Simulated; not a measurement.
# C2H7CuOS: single points with varied inputs

Aim: run C2H7CuOS under a spread of inputs, and see what each costs and gives.

Method: the settings change from run to run; program: unnamed code, Gaussian basis.

## (1) The relaxed structure

An earlier PBE0-D4 in a triple-zeta def2 set relaxation fixed the geometry.

12 atoms, charge 0, spin multiplicity 1.

Atoms are counted from 1 here; the program's logs count them from 0.

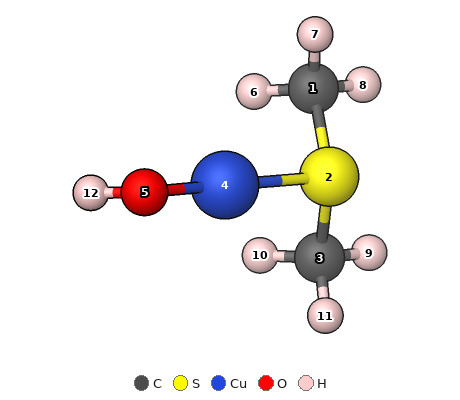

The geometry (carbon dark grey, sulfur yellow, copper blue, oxygen red, hydrogen pink); atoms are numbered from 1 in the order of the file.

## (2) BLYP/aug-cc-pVDZ

Options: D3(BJ) with three-body dispersion.

The input, in.yaml:

```yaml
crystal:
  periodic: [false, false, false]
  atoms:
    - {symbol: C, position_ang: [0.816736, 1.158062, 0.967988]}
    - {symbol: S, position_ang: [0.835223, 0.045234, -0.446795]}
    - {symbol: C, position_ang: [-0.470077, 0.778529, -1.446219]}
    - {symbol: Cu, position_ang: [0.115202, -1.857577, 0.236100]}
    - {symbol: O, position_ang: [-0.348343, -3.505940, 0.742408]}
    - {symbol: H, position_ang: [-0.165719, 1.175998, 1.438055]}
    - {symbol: H, position_ang: [1.550852, 0.781608, 1.679197]}
    - {symbol: H, position_ang: [1.104886, 2.159366, 0.645573]}
    - {symbol: H, position_ang: [-0.172554, 1.782520, -1.751310]}
    - {symbol: H, position_ang: [-1.411142, 0.808795, -0.898518]}
    - {symbol: H, position_ang: [-0.585829, 0.151361, -2.329233]}
    - {symbol: H, position_ang: [-1.192237, -3.533054, 1.196754]}
basis:
  gaussian: {orbitals: aug-cc-pVDZ}
hamiltonian: {xc: {name: BLYP}, dispersion: d3bjatm}
output: {forces: true}
```

Command:

```console
$ dft run in.yaml --threads 4 --pin off --events-out ev --progress --plain --max-ram 11315MiB
```

Output (excerpt; [...] marks lines left out):

```text
Functional definition: BLYP
  name "BLYP"
  cite "Becke, Phys. Rev. A 38, 3098 (1988) doi:10.1103/PhysRevA.38.3098"
  cite "Lee, Yang & Parr, Phys. Rev. B 37, 785 (1988) doi:10.1103/PhysRevB.37.785"
[...]
2007 factors; their error is unknown
[...]
mean field -59715.20642896 eV, -2194.4933598437 hartree, gradient 5.1e-5 eV, S^2 0.000000; 0 other end points of the search recorded, 0 dependent functions left out
[...]
reference -59715.20694885 eV, -2194.4933789492 hartree; 36, 36 occupied and 182, 182 virtual orbitals, 2007 factors
Total energy: -59715.80744144 eV, -2194.5154466447 hartree
Atom 0 at     0.816736     1.158062     0.967988 Å, force    -0.002555     0.365067     0.454983 eV/Å
Atom 1 at     0.835223     0.045234    -0.446795 Å, force     0.897776    -0.783849    -0.355601 eV/Å
Atom 2 at    -0.470077     0.778529    -1.446219 Å, force    -0.418377     0.242526    -0.325825 eV/Å
Atom 3 at     0.115202    -1.857577     0.236100 Å, force    -0.016156     0.012287     0.006896 eV/Å
Atom 4 at    -0.348343    -3.505940     0.742408 Å, force     0.611245    -0.296841    -0.279406 eV/Å
Atom 5 at    -0.165719     1.175998     1.438055 Å, force    -0.397132     0.022222     0.203620 eV/Å
Atom 6 at     1.550852     0.781608     1.679197 Å, force     0.278016    -0.134634     0.287567 eV/Å
Atom 7 at     1.104886     2.159366     0.645573 Å, force     0.106509     0.411791    -0.120977 eV/Å
Atom 8 at    -0.172554     1.782520    -1.751310 Å, force     0.105990     0.411582    -0.121804 eV/Å
Atom 9 at    -1.411142     0.808795    -0.898518 Å, force    -0.393475     0.023338     0.210680 eV/Å
Atom 10 at    -0.585829     0.151361    -2.329233 Å, force    -0.059732    -0.234347    -0.346052 eV/Å
Atom 11 at    -1.192237    -3.533054     1.196754 Å, force    -0.712110    -0.039142     0.385920 eV/Å
Dipole moment:    -0.081567     1.390006    -0.175004 e Å
```

Run time: 5 s. Hardware: 4 threads of Arm Neoverse V2, shared host; peak memory 0.39 GiB.

Largest force 1.244 eV/Å, dipole 6.74 D.

## (3) SVWN5/ANO-RCC-VTZP

Set apart from the defaults: unrestricted orbitals.

in.yaml, as its differences from that of step 2:

```diff
@@ -16,4 +16,5 @@
 basis:
-  gaussian: {orbitals: aug-cc-pVDZ}
-hamiltonian: {xc: {name: BLYP}, dispersion: d3bjatm}
+  gaussian: {orbitals: ANO-RCC-VTZP}
+magnetization: {spin_polarized: true, initial_magnetization: 0}
+hamiltonian: {xc: {name: SVWN5}}
 output: {forces: true}
```

The command is unchanged.

Output (excerpt; [...] marks lines left out):

```text
Functional definition: SVWN5
  name "SVWN5"
  cite "Dirac, Proc. Camb. Phil. Soc. 26, 376 (1930) doi:10.1017/S0305004100016108"
  cite "Slater, Phys. Rev. 81, 385 (1951) doi:10.1103/PhysRev.81.385"
  cite "Vosko, Wilk & Nusair, Can. J. Phys. 58, 1200 (1980) doi:10.1139/p80-159"
[...]
1908 factors; their error is unknown
[...]
mean field -59986.46965362 eV, -2204.4620994810 hartree, gradient 6.1e-6 eV, S^2 0.000000; 0 other end points of the search recorded, 0 dependent functions left out
[...]
reference -59986.46973402 eV, -2204.4621024357 hartree; 36, 36 occupied and 245, 245 virtual orbitals, 1908 factors
Total energy: -59986.46973402 eV, -2204.4621024357 hartree
Relativity: scalar
Atom 0 at     0.816736     1.158062     0.967988 Å, force    -0.069733    -0.194353    -0.283527 eV/Å
Atom 1 at     0.835223     0.045234    -0.446795 Å, force    -0.281852    -0.751987     0.268147 eV/Å
Atom 2 at    -0.470077     0.778529    -1.446219 Å, force     0.216742    -0.109739     0.253275 eV/Å
Atom 3 at     0.115202    -1.857577     0.236100 Å, force    -0.022940    -0.138375     0.034304 eV/Å
Atom 4 at    -0.348343    -3.505940     0.742408 Å, force     0.883455     0.961721    -0.622401 eV/Å
Atom 5 at    -0.165719     1.175998     1.438055 Å, force    -0.275963    -0.018817     0.118282 eV/Å
Atom 6 at     1.550852     0.781608     1.679197 Å, force     0.191575    -0.124049     0.173384 eV/Å
Atom 7 at     1.104886     2.159366     0.645573 Å, force     0.082540     0.263065    -0.126552 eV/Å
Atom 8 at    -0.172554     1.782520    -1.751310 Å, force     0.116003     0.272885    -0.063594 eV/Å
Atom 9 at    -1.411142     0.808795    -0.898518 Å, force    -0.250150    -0.011182     0.166906 eV/Å
Atom 10 at    -0.585829     0.151361    -2.329233 Å, force    -0.016988    -0.185656    -0.217894 eV/Å
Atom 11 at    -1.192237    -3.533054     1.196754 Å, force    -0.572688     0.036488     0.299672 eV/Å
Dipole moment:    -0.109500     1.409705    -0.163205 e Å
```

Run time: 9.5 s. Hardware: 4 threads of Arm Neoverse V2, shared host; peak memory 0.75 GiB.

Largest force 1.447 eV/Å, dipole 6.84 D, ⟨S²⟩ 0.000.

## (4) LC-wPBE/aug-pcseg-2

This run has unrestricted orbitals, atoms shaken by 0.15 Å, density fitting with def2-universal-jkfit, high accuracy, the search for lower states set to full.

The input, in.yaml:

```yaml
crystal:
  periodic: [false, false, false]
  atoms:
    - {symbol: C, position_ang: [1.121382, 1.361981, 1.250305]}
    - {symbol: S, position_ang: [0.854908, -0.143222, -0.490298]}
    - {symbol: C, position_ang: [-0.502948, 0.743616, -1.648302]}
    - {symbol: Cu, position_ang: [0.130063, -1.660348, 0.008714]}
    - {symbol: O, position_ang: [-0.504443, -3.483285, 0.871245]}
    - {symbol: H, position_ang: [-0.084393, 1.239978, 1.588110]}
    - {symbol: H, position_ang: [1.525234, 0.726984, 1.750737]}
    - {symbol: H, position_ang: [1.040112, 1.941902, 0.523040]}
    - {symbol: H, position_ang: [-0.211845, 1.726228, -1.792409]}
    - {symbol: H, position_ang: [-1.398708, 0.825316, -0.938895]}
    - {symbol: H, position_ang: [-0.310427, 0.079334, -2.275419]}
    - {symbol: H, position_ang: [-0.889188, -3.989931, 1.279091]}
basis:
  gaussian: {orbitals: aug-pcseg-2, fitting: {mean_field: def2-universal-jkfit}}
magnetization: {spin_polarized: true, initial_magnetization: 0}
hamiltonian: {xc: {name: LC-wPBE}}
accuracy: high
scf: {lower_state_search: full}
output: {forces: true}
```

The command is unchanged.

Output (excerpt; [...] marks lines left out):

```text
Functional definition: LC-wPBE
  name "LC-wPBE"
  cite "Vydrov & Scuseria, J. Chem. Phys. 125, 234109 (2006) doi:10.1063/1.2409292"
  cite "Heyd & Scuseria, J. Chem. Phys. 120, 7274 (2004) doi:10.1063/1.1668634"
  cite "Ernzerhof & Perdew, J. Chem. Phys. 109, 3313 (1998) doi:10.1063/1.476928"
  cite "Perdew, Burke & Ernzerhof, Phys. Rev. Lett. 77, 3865 (1996) doi:10.1103/PhysRevLett.77.3865"
  parent pbe
[...]
745 factors; integrals over basis functions are off by at most 1.2e0 eV
745 factors; integrals over basis functions are off by at most 9.4e-3 eV
[...]
mean field -59695.53590400 eV, -2193.7704813846 hartree, gradient 7.7e-8 eV, S^2 0.000000; 5 other end points of the search recorded, 0 dependent functions left out
[...]
reference -59695.53590400 eV, -2193.7704813846 hartree; 36, 36 occupied and 394, 394 virtual orbitals, 745 factors
[...]
Atom 2 at    -0.502948     0.743616    -1.648302 Å, force    -0.976786     3.635285     9.997311 eV/Å
Atom 3 at     0.130063    -1.660348     0.008714 Å, force    -5.019575   -11.324076     4.692232 eV/Å
Atom 4 at    -0.504443    -3.483285     0.871245 Å, force    12.849875    17.781963   -13.820870 eV/Å
Atom 5 at    -0.084393     1.239978     1.588110 Å, force     3.333687     0.631408    -0.511953 eV/Å
Atom 6 at     1.525234     0.726984     1.750737 Å, force     6.673816    -6.356653     6.112469 eV/Å
Atom 7 at     1.040112     1.941902     0.523040 Å, force     1.437755     6.268840    -5.520348 eV/Å
Atom 8 at    -0.211845     1.726228    -1.792409 Å, force     0.986108     1.701507    -0.960933 eV/Å
Atom 9 at    -1.398708     0.825316    -0.938895 Å, force     0.838665    -0.910323    -1.888169 eV/Å
Atom 10 at    -0.310427     0.079334    -2.275419 Å, force     0.082185    -5.341083    -6.510563 eV/Å
Atom 11 at    -0.889188    -3.989931     1.279091 Å, force   -11.754511   -14.910006    12.276865 eV/Å
Dipole moment:     0.108150     1.585910    -0.305833 e Å
```

Run time: 3.7 min. Hardware: 4 threads of Arm Neoverse V2, shared host; peak memory 2.6 GiB.

Largest force 25.929 eV/Å, dipole 7.78 D, ⟨S²⟩ 0.000.

## (5) PBE/x2c-TZVPPall

Options: high accuracy, the search for lower states set to off.

The input, in.yaml:

```yaml
crystal:
  periodic: [false, false, false]
  atoms:
    - {symbol: C, position_ang: [0.816736, 1.158062, 0.967988]}
    - {symbol: S, position_ang: [0.835223, 0.045234, -0.446795]}
    - {symbol: C, position_ang: [-0.470077, 0.778529, -1.446219]}
    - {symbol: Cu, position_ang: [0.115202, -1.857577, 0.236100]}
    - {symbol: O, position_ang: [-0.348343, -3.505940, 0.742408]}
    - {symbol: H, position_ang: [-0.165719, 1.175998, 1.438055]}
    - {symbol: H, position_ang: [1.550852, 0.781608, 1.679197]}
    - {symbol: H, position_ang: [1.104886, 2.159366, 0.645573]}
    - {symbol: H, position_ang: [-0.172554, 1.782520, -1.751310]}
    - {symbol: H, position_ang: [-1.411142, 0.808795, -0.898518]}
    - {symbol: H, position_ang: [-0.585829, 0.151361, -2.329233]}
    - {symbol: H, position_ang: [-1.192237, -3.533054, 1.196754]}
basis:
  gaussian: {orbitals: x2c-TZVPPall}
hamiltonian: {xc: {name: PBE}}
accuracy: high
scf: {lower_state_search: off}
output: {forces: true}
```

The command is unchanged.

Output (excerpt; [...] marks lines left out):

```text
Functional definition: PBE
  name "PBE"
  cite "Perdew, Burke & Ernzerhof, Phys. Rev. Lett. 77, 3865 (1996) doi:10.1103/PhysRevLett.77.3865"
  parent pbe
[...]
5264 factors; integrals over basis functions are off by at most 1.6e-7 eV
[...]
mean field -60119.59542210 eV, -2209.3543812366 hartree, gradient 4.0e-8 eV, S^2 0.000000; 0 other end points of the search recorded, 0 dependent functions left out
[...]
reference -60119.59542731 eV, -2209.3543814281 hartree; 36, 36 occupied and 261, 261 virtual orbitals, 5264 factors
Total energy: -60119.59542731 eV, -2209.3543814281 hartree
Relativity: scalar
Atom 0 at     0.816736     1.158062     0.967988 Å, force    -0.030739     0.124549     0.126518 eV/Å
Atom 1 at     0.835223     0.045234    -0.446795 Å, force     0.201919    -0.750658     0.010079 eV/Å
[...]
Atom 4 at    -0.348343    -3.505940     0.742408 Å, force     0.592013     0.166575    -0.341986 eV/Å
Atom 5 at    -0.165719     1.175998     1.438055 Å, force    -0.192957     0.009319     0.107521 eV/Å
Atom 6 at     1.550852     0.781608     1.679197 Å, force     0.140587    -0.080300     0.134009 eV/Å
Atom 7 at     1.104886     2.159366     0.645573 Å, force     0.061344     0.218622    -0.068355 eV/Å
Atom 8 at    -0.172554     1.782520    -1.751310 Å, force     0.062290     0.218864    -0.066379 eV/Å
Atom 9 at    -1.411142     0.808795    -0.898518 Å, force    -0.198019     0.007837     0.098214 eV/Å
Atom 10 at    -0.585829     0.151361    -2.329233 Å, force    -0.019365    -0.127563    -0.166083 eV/Å
Atom 11 at    -1.192237    -3.533054     1.196754 Å, force    -0.472031     0.067196     0.241160 eV/Å
Dipole moment:    -0.102245     1.336510    -0.155567 e Å
Checks for a lower state left out: stability, starts, cluster_reference, orbital_swaps, neighbouring_geometries, increment
```

It took 23 s on 4 threads of Arm Neoverse V2, shared host; peak memory 1.9 GiB.

Largest force 0.777 eV/Å, dipole 6.48 D.

## (6) wB97M-V/def2-SVPD

in.yaml, as its differences from that of step 5:

```diff
@@ -16,6 +16,4 @@
 basis:
-  gaussian: {orbitals: x2c-TZVPPall}
-hamiltonian: {xc: {name: PBE}}
-accuracy: high
-scf: {lower_state_search: off}
+  gaussian: {orbitals: def2-SVPD}
+hamiltonian: {xc: {name: wB97M-V}}
 output: {forces: true}
```

Same command.

Output (excerpt; [...] marks lines left out):

```text
Functional definition: wB97M-V
  name "wB97M-V"
  cite "Mardirossian & Head-Gordon, J. Chem. Phys. 144, 214110 (2016) doi:10.1063/1.4952647"
  cite "Becke, J. Chem. Phys. 107, 8554 (1997) doi:10.1063/1.475007"
  cite "Vydrov & Van Voorhis, J. Chem. Phys. 133, 244103 (2010) doi:10.1063/1.3521275"
  # Of w^i u^j: cxij and so on, Table III.
[...]
  gx(w, u) = 1 - cx + cx01*u + cx10*w
  gss(w, u) = css00 + css04*u^4 + css10*w + css20*w^2 + css43*w^4*u^3
  gos(w, u) = cos00 + cos10*w + (cos20 + cos21*u)*w^2 + (cos60 + cos61*u)*w^6
[...]
      + integral(e_c_pw_mod_opposite_spin*gos(b97_w_opposite, b97_u_opposite)) + vv10(b, c)
1786 factors; integrals over basis functions are off by at most 1.2e-3 eV
567 factors; integrals over basis functions are off by at most 1.3e-5 eV
[...]
Atom 2 at    -0.470077     0.778529    -1.446219 Å, force     0.020246    -0.015607     0.007392 eV/Å
Atom 3 at     0.115202    -1.857577     0.236100 Å, force     0.012343    -0.025341    -0.002449 eV/Å
Atom 4 at    -0.348343    -3.505940     0.742408 Å, force    -0.036046    -0.220491     0.053826 eV/Å
Atom 5 at    -0.165719     1.175998     1.438055 Å, force    -0.201240     0.011578     0.112144 eV/Å
Atom 6 at     1.550852     0.781608     1.679197 Å, force     0.135785    -0.050138     0.160595 eV/Å
Atom 7 at     1.104886     2.159366     0.645573 Å, force     0.047977     0.199964    -0.034189 eV/Å
Atom 8 at    -0.172554     1.782520    -1.751310 Å, force     0.029288     0.194401    -0.069044 eV/Å
Atom 9 at    -1.411142     0.808795    -0.898518 Å, force    -0.206769     0.009959     0.101984 eV/Å
Atom 10 at    -0.585829     0.151361    -2.329233 Å, force    -0.047610    -0.104321    -0.183467 eV/Å
Atom 11 at    -1.192237    -3.533054     1.196754 Å, force    -0.133838    -0.114345     0.089332 eV/Å
Dipole moment:    -0.070038     1.575520    -0.210326 e Å
```

Wall time 16 s (4 threads of Arm Neoverse V2, shared host); peak memory 0.84 GiB.

Largest force 0.453 eV/Å, dipole 7.64 D.

## (7) wB97X-V/def2-TZVP

in.yaml, as its differences from that of step 6:

```diff
@@ -16,4 +16,4 @@
 basis:
-  gaussian: {orbitals: def2-SVPD}
-hamiltonian: {xc: {name: wB97M-V}}
+  gaussian: {orbitals: def2-TZVP}
+hamiltonian: {xc: {name: wB97X-V}}
 output: {forces: true}
```

The command is unchanged.

Output (excerpt; [...] marks lines left out):

```text
Functional definition: wB97X-V
  name "wB97X-V"
  cite "Mardirossian & Head-Gordon, Phys. Chem. Chem. Phys. 16, 9904 (2014) doi:10.1039/C3CP54374A"
  cite "Becke, J. Chem. Phys. 107, 8554 (1997) doi:10.1063/1.475007"
  cite "Vydrov & Van Voorhis, J. Chem. Phys. 133, 244103 (2010) doi:10.1063/1.3521275"
[...]
      + integral(e_c_pw_opposite_spin*poly(b97_u_opposite, cos0, cos1)) + vv10(b, c)
1621 factors; their error is unknown
373 factors; integrals over basis functions are off by at most 1.1e-5 eV
[...]
mean field -59707.33557262 eV, -2194.2041112081 hartree, gradient 3.6e-5 eV, S^2 0.000000; 0 other end points of the search recorded, 0 dependent functions left out
[...]
reference -59707.33557012 eV, -2194.2041111161 hartree; 36, 36 occupied and 181, 181 virtual orbitals, 1621 factors
Total energy: -59707.33557012 eV, -2194.2041111161 hartree
[...]
Atom 2 at    -0.470077     0.778529    -1.446219 Å, force     0.020643    -0.006575    -0.006568 eV/Å
Atom 3 at     0.115202    -1.857577     0.236100 Å, force     0.022295    -0.029621    -0.007025 eV/Å
Atom 4 at    -0.348343    -3.505940     0.742408 Å, force     0.003842    -0.045839     0.005089 eV/Å
Atom 5 at    -0.165719     1.175998     1.438055 Å, force    -0.040898     0.002763     0.015596 eV/Å
Atom 6 at     1.550852     0.781608     1.679197 Å, force     0.028366    -0.003201     0.039437 eV/Å
Atom 7 at     1.104886     2.159366     0.645573 Å, force     0.006879     0.035062    -0.003392 eV/Å
Atom 8 at    -0.172554     1.782520    -1.751310 Å, force     0.002045     0.033607    -0.012203 eV/Å
Atom 9 at    -1.411142     0.808795    -0.898518 Å, force    -0.036270     0.004119     0.024479 eV/Å
Atom 10 at    -0.585829     0.151361    -2.329233 Å, force    -0.015702    -0.016278    -0.043277 eV/Å
Atom 11 at    -1.192237    -3.533054     1.196754 Å, force    -0.061632    -0.046361     0.040136 eV/Å
Dipole moment:    -0.093957     1.547624    -0.193180 e Å
```

Wall time 12 s (4 threads of Arm Neoverse V2, shared host); peak memory 0.89 GiB.

Largest force 0.104 eV/Å, dipole 7.50 D.

## (8) B2GP-PLYP/ANO-RCC-VTZP

in.yaml, as its differences from that of step 7:

```diff
@@ -16,4 +16,3 @@
 basis:
-  gaussian: {orbitals: def2-TZVP}
-hamiltonian: {xc: {name: wB97X-V}}
-output: {forces: true}
+  gaussian: {orbitals: ANO-RCC-VTZP}
+hamiltonian: {xc: {name: B2GP-PLYP}}
```

The command is unchanged.

Output (excerpt; [...] marks lines left out):

```text
Functional definition: B2GP-PLYP
  name "B2GP-PLYP"
  cite "Karton, Tarnopolsky, Lamère, Schatz & Martin, J. Phys. Chem. A 112, 12868 (2008) doi:10.1021/jp801805p"
  cite "Becke, Phys. Rev. A 38, 3098 (1988) doi:10.1103/PhysRevA.38.3098"
  cite "Lee, Yang & Parr, Phys. Rev. B 37, 785 (1988) doi:10.1103/PhysRevB.37.785"
[...]
1689 factors; integrals over basis functions are off by at most 1.2e-3 eV
[...]
mean field -60100.65541184 eV, -2208.6583486977 hartree, gradient 7.5e-6 eV, S^2 0.000000; 0 other end points of the search recorded, 0 dependent functions left out
13 core orbitals not correlated: weight in the atoms' cores, before any rotation towards them, 1.000 or more for the frozen orbitals, at most 0.000 for the correlated occupied ones
reference -60100.65557230 eV, -2208.6583545946 hartree; 23, 23 occupied and 245, 245 virtual orbitals, 1689 factors
second order -55.53590845 eV of doubles, -0.00000000 eV of singles
Total energy: -60120.64849934 eV, -2209.3930811117 hartree
Relativity: scalar
```

Run time: 22 s. Hardware: 4 threads of Arm Neoverse V2, shared host; peak memory 1.1 GiB.

## (9) The runs in one table

| level | charge | multiplicity | geometry | functions | energy (eV) | time |
| --- | --- | --- | --- | --- | --- | --- |
| BLYP/aug-cc-pVDZ | 0 | 1 | relaxed | 218 | -59715.807 | 5 s |
| SVWN5/ANO-RCC-VTZP | 0 | 1 | relaxed | 281 | -59986.470 | 9.5 s |
| LC-wPBE/aug-pcseg-2 | 0 | 1 | shaken | 430 | -59695.536 | 3.7 min |
| PBE/x2c-TZVPPall | 0 | 1 | relaxed | 297 | -60119.595 | 23 s |
| wB97M-V/def2-SVPD | 0 | 1 | relaxed | 180 | -59694.897 | 16 s |
| wB97X-V/def2-TZVP | 0 | 1 | relaxed | 217 | -59707.336 | 12 s |
| B2GP-PLYP/ANO-RCC-VTZP | 0 | 1 | relaxed | 281 | -60120.648 | 22 s |

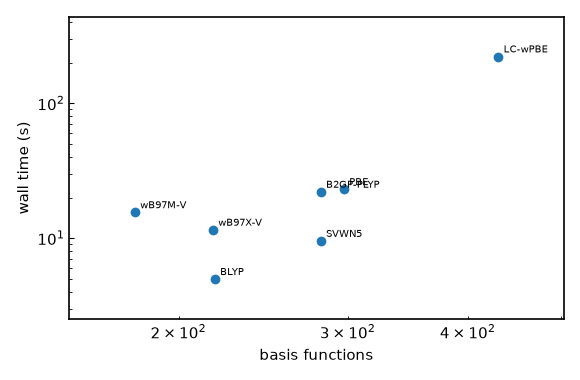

Wall time against the number of basis functions (shared host).

## (10) Outcome

| quantity | value |
| --- | --- |
| runs | 7 |
| quickest | BLYP/aug-cc-pVDZ, 5 s |
| slowest | LC-wPBE/aug-pcseg-2, 3.7 min |
| spread of total energies, same state and geometry | 425.8 eV |
| dipole, same state and geometry | 6.48 to 7.64 D |

In words: LC-wPBE/aug-pcseg-2 took 45 times as long as BLYP/aug-cc-pVDZ. The jobs differ in tasks and options as well as level. The totals spread over 426 eV; they can't be compared across methods or bases. Some of these runs are scalar-relativistic and others not, which shifts the totals of all-electron atoms past neon by several eV an atom and more; core potentials, where a basis has them, take the core out of the total altogether. At the PBE0-D4/def2-TZVP geometry and in the same state, the sound runs without point charges leave forces up to 1.45 eV/Å (SVWN5/ANO-RCC-VTZP), against 25.9 eV/Å where the atoms were moved. At that geometry and state the dipole changes by 18 % between the lowest and highest value.
